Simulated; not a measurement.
**H₄NO₃Ta: a spread of methods and bases**

How do the results and run time of H₄NO₃Ta respond when the settings are drawn wide?

Computed with an electronic-structure code, Gaussian basis. Level: the settings change from run to run.

**1. The geometry**

The structure was relaxed beforehand with PBE0-D4 in a triple-zeta def2 set. Ta takes a core potential in def2 sets; no spin-orbit term is included.

SMILES `[NH]=[Ta]([OH])([OH])[OH]`, 9 atoms, charge 0, spin multiplicity 1.

Atoms are counted from 1 here; the program's logs count them from 0.

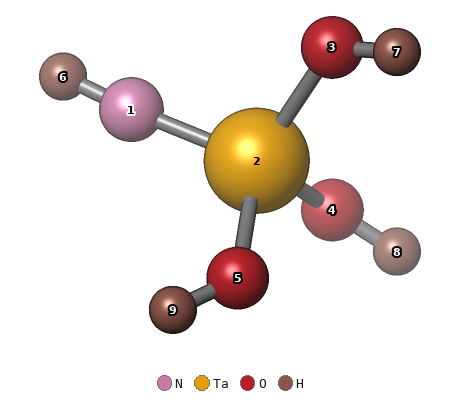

The structure; nitrogen pink, tantalum amber, oxygen red, hydrogen brown; atoms are numbered from 1 in the order of the file.

**2. revPBE/def2-mTZVPP**

Options: high accuracy.

File in.yaml:

```yaml
crystal:
  periodic: [false, false, false]
  atoms:
    - {symbol: N, position_ang: [-0.351014, 1.232505, -1.289784]}
    - {symbol: Ta, position_ang: [0.021130, -0.011919, -0.090414]}
    - {symbol: O, position_ang: [1.902144, -0.397945, -0.202678]}
    - {symbol: O, position_ang: [-1.058408, -1.554663, -0.482868]}
    - {symbol: O, position_ang: [-0.386393, 0.604411, 1.670760]}
    - {symbol: H, position_ang: [-0.539720, 1.891973, -2.023649]}
    - {symbol: H, position_ang: [2.437403, -0.920450, 0.394610]}
    - {symbol: H, position_ang: [-1.194850, -2.336551, 0.052143]}
    - {symbol: H, position_ang: [-0.741793, 1.446238, 1.954779]}
basis:
  gaussian: {orbitals: def2-mTZVPP}
hamiltonian: {xc: {name: revPBE}}
accuracy: high
output: {forces: true}
```

Run with:

```
> dft run in.yaml --threads 4 --pin off --events-out ev --progress --plain --max-ram 10444MiB
```

The log of the run:

```text
Functional definition: revPBE
  name "revPBE"
  cite "Zhang & Yang, Phys. Rev. Lett. 80, 890 (1998) doi:10.1103/PhysRevLett.80.890"
  cite "Perdew, Burke & Ernzerhof, Phys. Rev. Lett. 77, 3865 (1996) doi:10.1103/PhysRevLett.77.3865"
  parameter kappa = 1.245
  parameter beta = 0.06672455060314922
  exchange = pbe_x(kappa = kappa, mu = beta*pi^2/3)
  correlation = pbe_c(beta = beta)
3035 factors; integrals over basis functions are off by at most 1.2e-7 eV
mean field evaluation 1: about -9226.6143 eV, gradient 1.3e2 eV
mean field evaluation 2: about -9020.0034 eV, gradient 3.2e2 eV
mean field evaluation 4: about -9250.0643 eV, gradient 5.0e1 eV
mean field evaluation 8: about -9255.3114 eV, gradient 1.6e0 eV
mean field evaluation 16: about -9255.3180 eV, gradient 1.2e-3 eV
mean field -9255.31800219 eV, -340.1266631006 hartree, gradient 3.0e-8 eV, S^2 0.000000; 0 other end points of the search recorded, 0 dependent functions left out
the calculation of the forces begins
reference -9255.31800695 eV, -340.1266632755 hartree; 24, 24 occupied and 128, 128 virtual orbitals, 3035 factors
Total energy: -9255.31800695 eV, -340.1266632755 hartree
Atom 0 at    -0.351014     1.232505    -1.289784 Å, force    -0.188248     0.625447    -0.584411 eV/Å
Atom 1 at     0.021130    -0.011919    -0.090414 Å, force     0.122285    -0.431816     0.483485 eV/Å
Atom 2 at     1.902144    -0.397945    -0.202678 Å, force     0.570290     0.241856    -0.537717 eV/Å
Atom 3 at    -1.058408    -1.554663    -0.482868 Å, force    -0.484361    -0.171982    -0.639274 eV/Å
Atom 4 at    -0.386393     0.604411     1.670760 Å, force     0.034359    -0.247475     0.658707 eV/Å
Atom 5 at    -0.539720     1.891973    -2.023649 Å, force    -0.070134     0.255151    -0.315183 eV/Å
Atom 6 at     2.437403    -0.920450     0.394610 Å, force     0.292853    -0.346690     0.405846 eV/Å
Atom 7 at    -1.194850    -2.336551     0.052143 Å, force    -0.046579    -0.477556     0.374978 eV/Å
Atom 8 at    -0.741793     1.446238     1.954779 Å, force    -0.230466     0.553065     0.153568 eV/Å
Dipole moment:     0.014461    -0.153484     0.464262 e Å
```

It took 5.5 s on 4 threads of Arm Neoverse V2, shared host; peak memory 0.59 GiB.

Largest force 0.876 eV/Å, dipole 2.35 D.

**3. r2SCAN/def2-mTZVPP**

This run has charge -1, multiplicity 2, restricted open-shell orbitals, D4 dispersion, high accuracy.

in.yaml: that of step 2 with these lines changed.

```diff
@@ -14,3 +14,5 @@
   gaussian: {orbitals: def2-mTZVPP}
-hamiltonian: {xc: {name: revPBE}}
+total_charge: -1
+magnetization: {spin_polarized: false, initial_magnetization: 1}
+hamiltonian: {xc: {name: r2SCAN}, dispersion: d4}
 accuracy: high
```

Launched as before.

The log of the run:

```text
Functional definition: r2SCAN
  name "r2SCAN"
  cite "Furness, Kaplan, Ning, Perdew & Sun, J. Phys. Chem. Lett. 11, 8208 (2020) doi:10.1021/acs.jpclett.0c02405"
  cite "Furness, Kaplan, Ning, Perdew & Sun, J. Phys. Chem. Lett. 11, 9248 (2020) doi:10.1021/acs.jpclett.0c03077"
  parent r2scan
  parameter k0 = 0.174
  parameter k1 = 0.065
  parameter a1 = 4.9479
  exchange = r2scan_x(k0 = k0, k1 = k1, a1 = a1)
  correlation = r2scan_c
3035 factors; integrals over basis functions are off by at most 1.2e-7 eV
mean field evaluation 1: about -9236.7468 eV, gradient 9.1e1 eV
mean field evaluation 2: about -9236.7490 eV, gradient 9.1e1 eV
mean field evaluation 4: about -9246.5142 eV, gradient 4.7e1 eV
mean field evaluation 8: about -9251.8725 eV, gradient 3.8e0 eV
mean field evaluation 16: about -9251.9106 eV, gradient 5.1e-3 eV
mean field evaluation 32: about -9081.0809 eV, gradient 1.2e3 eV
mean field evaluation 64: about -9214.6332 eV, gradient 7.3e1 eV
mean field -9251.91059436 eV, -340.0014431725 hartree, gradient 3.3e-8 eV, S^2 0.750000; 5 other end points of the search recorded, 0 dependent functions left out
the calculation of the forces begins
reference -9251.91060178 eV, -340.0014434453 hartree; 25, 24 occupied and 127, 128 virtual orbitals, 3035 factors
Total energy: -9251.96160452 eV, -340.0033177613 hartree
Atom 0 at    -0.351014     1.232505    -1.289784 Å, force    -0.299534     0.989287    -0.905613 eV/Å
Atom 1 at     0.021130    -0.011919    -0.090414 Å, force     0.362315    -1.209953     1.152670 eV/Å
Atom 2 at     1.902144    -0.397945    -0.202678 Å, force     0.294740     0.569107    -0.947007 eV/Å
Atom 3 at    -1.058408    -1.554663    -0.482868 Å, force    -0.437406     0.280685    -1.018508 eV/Å
Atom 4 at    -0.386393     0.604411     1.670760 Å, force     0.127944    -0.431192     0.425664 eV/Å
Atom 5 at    -0.539720     1.891973    -2.023649 Å, force     0.001060    -0.000501    -0.011688 eV/Å
Atom 6 at     2.437403    -0.920450     0.394610 Å, force     0.039117    -0.485000     0.626242 eV/Å
Atom 7 at    -1.194850    -2.336551     0.052143 Å, force     0.192762    -0.423185     0.642637 eV/Å
Atom 8 at    -0.741793     1.446238     1.954779 Å, force    -0.280998     0.710751     0.035604 eV/Å
Dipole moment:    -0.064820     0.158793     0.020447 e Å
```

Wall time 25 s (4 threads of Arm Neoverse V2, shared host); peak memory 1 GiB.

Largest force 1.710 eV/Å.

**4. B97/def2-TZVPD**

Set apart from the defaults: atoms shaken by 0.03 Å, a point charge of 1.00 e beside it.

File in.yaml:

```yaml
crystal:
  periodic: [false, false, false]
  atoms:
    - {symbol: N, position_ang: [-0.339960, 1.185977, -1.332823]}
    - {symbol: Ta, position_ang: [-0.013894, 0.009765, -0.158967]}
    - {symbol: O, position_ang: [1.868492, -0.391738, -0.214743]}
    - {symbol: O, position_ang: [-1.024491, -1.508971, -0.482844]}
    - {symbol: O, position_ang: [-0.331497, 0.584344, 1.606069]}
    - {symbol: H, position_ang: [-0.592428, 1.922372, -2.019081]}
    - {symbol: H, position_ang: [2.420071, -0.863695, 0.376910]}
    - {symbol: H, position_ang: [-1.136349, -2.357306, 0.087239]}
    - {symbol: H, position_ang: [-0.740424, 1.460432, 1.931443]}
basis:
  gaussian: {orbitals: def2-TZVPD, point_charges: [{charge: 1.00, position_ang: [7.045, -0.248, 0.510]}]}
hamiltonian: {xc: {name: B97}}
```

The command is unchanged.

The log of the run:

```text
Functional definition: B97
  name "B97"
  cite "Becke, J. Chem. Phys. 107, 8554 (1997) doi:10.1063/1.475007"
  parameter cx = 0.1943
  parameter cx0 = 0.8094
  parameter cx1 = 0.5073
  parameter cx2 = 0.7481
  parameter css0 = 0.1737
  parameter css1 = 2.3487
  parameter css2 = -2.4868
  parameter cos0 = 0.9454
  parameter cos1 = 0.7471
  parameter cos2 = -4.5961
  exchange = spin_sum(e_x_unif_s*poly(b97_u_x, cx0, cx1, cx2)) + cx*exact_x
  correlation = spin_sum(e_c_pw_same_spin*poly(b97_u_same, css0, css1, css2))
      + integral(e_c_pw_opposite_spin*poly(b97_u_opposite, cos0, cos1, cos2))
1334 factors; their error is unknown
mean field evaluation 1: about -9230.0558 eV, gradient 1.2e2 eV
mean field evaluation 2: about -9135.7315 eV, gradient 2.4e2 eV
mean field evaluation 4: about -9252.5745 eV, gradient 2.5e1 eV
mean field evaluation 8: about -9253.7911 eV, gradient 1.9e-1 eV
mean field evaluation 16: about -9253.8141 eV, gradient 1.3e-4 eV
mean field -9253.81411048 eV, -340.0713960997 hartree, gradient 7.5e-5 eV, S^2 0.000000; 0 other end points of the search recorded, 0 dependent functions left out
reference -9253.81415548 eV, -340.0713977533 hartree; 24, 24 occupied and 212, 212 virtual orbitals, 1334 factors
Total energy: -9253.81415548 eV, -340.0713977533 hartree
```

It took 6 s on 4 threads of Arm Neoverse V2, shared host; peak memory 0.52 GiB.

**5. PBE/ANO-RCC-VTZP**

This run has multiplicity 3.

File in.yaml:

```yaml
crystal:
  periodic: [false, false, false]
  atoms:
    - {symbol: N, position_ang: [-0.351014, 1.232505, -1.289784]}
    - {symbol: Ta, position_ang: [0.021130, -0.011919, -0.090414]}
    - {symbol: O, position_ang: [1.902144, -0.397945, -0.202678]}
    - {symbol: O, position_ang: [-1.058408, -1.554663, -0.482868]}
    - {symbol: O, position_ang: [-0.386393, 0.604411, 1.670760]}
    - {symbol: H, position_ang: [-0.539720, 1.891973, -2.023649]}
    - {symbol: H, position_ang: [2.437403, -0.920450, 0.394610]}
    - {symbol: H, position_ang: [-1.194850, -2.336551, 0.052143]}
    - {symbol: H, position_ang: [-0.741793, 1.446238, 1.954779]}
basis:
  gaussian: {orbitals: ANO-RCC-VTZP}
magnetization: {spin_polarized: true, initial_magnetization: 2}
hamiltonian: {xc: {name: PBE}}
output: {forces: true}
```

Same command.

The log of the run:

```text
Functional definition: PBE
  name "PBE"
  cite "Perdew, Burke & Ernzerhof, Phys. Rev. Lett. 77, 3865 (1996) doi:10.1103/PhysRevLett.77.3865"
  parent pbe
  parameter kappa = 0.804
  parameter beta = 0.06672455060314922
  exchange = pbe_x(kappa = kappa, mu = beta*pi^2/3)
  correlation = pbe_c(beta = beta)
2071 factors; their error is unknown
mean field evaluation 1: about -432363.0469 eV, gradient 9.3e1 eV
mean field evaluation 2: about -432194.2699 eV, gradient 2.4e2 eV
mean field evaluation 4: about -432375.0073 eV, gradient 5.3e1 eV
mean field evaluation 8: about -432387.3164 eV, gradient 6.1e0 eV
mean field evaluation 16: about -432387.4732 eV, gradient 3.2e0 eV
mean field evaluation 32: about -432387.4940 eV, gradient 2.3e-5 eV
mean field evaluation 64: about -432387.3696 eV, gradient 3.5e0 eV
mean field evaluation 96: about -432387.2145 eV, gradient 5.2e-1 eV
mean field evaluation 128: about -432387.4945 eV, gradient 1.7e-3 eV
mean field evaluation 160: about -432387.4207 eV, gradient 3.3e-1 eV
mean field evaluation 192: about -432387.4625 eV, gradient 3.6e-1 eV
mean field -432387.49452557 eV, -15889.9473410446 hartree, gradient 2.1e-6 eV, S^2 2.003854; 20 other end points of the search recorded, 0 dependent functions left out
the calculation of the forces begins
reference -432387.49460724 eV, -15889.9473440459 hartree; 55, 53 occupied and 225, 227 virtual orbitals, 2071 factors
Total energy: -432387.49460724 eV, -15889.9473440459 hartree
Relativity: scalar
Atom 0 at    -0.351014     1.232505    -1.289784 Å, force    -0.625007     4.379589    -3.344715 eV/Å
Atom 1 at     0.021130    -0.011919    -0.090414 Å, force     1.309159    -4.405619     2.942436 eV/Å
Atom 2 at     1.902144    -0.397945    -0.202678 Å, force    -0.151216    -0.164879    -0.890446 eV/Å
Atom 3 at    -1.058408    -1.554663    -0.482868 Å, force     0.634605     1.382780    -0.308175 eV/Å
Atom 4 at    -0.386393     0.604411     1.670760 Å, force    -0.476404    -0.281012     0.320763 eV/Å
Atom 5 at    -0.539720     1.891973    -2.023649 Å, force    -0.152196     0.367074    -0.391997 eV/Å
Atom 6 at     2.437403    -0.920450     0.394610 Å, force     0.338876    -0.089533     0.319214 eV/Å
Atom 7 at    -1.194850    -2.336551     0.052143 Å, force    -0.474859    -1.678315     1.071493 eV/Å
Atom 8 at    -0.741793     1.446238     1.954779 Å, force    -0.402957     0.489916     0.281427 eV/Å
Dipole moment:     0.097612     0.321622    -0.085917 e Å
```

Run time: 2.2 min. Hardware: 4 threads of Arm Neoverse V2, shared host; peak memory 2 GiB.

Largest force 5.546 eV/Å, dipole 1.67 D, ⟨S²⟩ 2.004.

(Continued in part 2 of 2.)
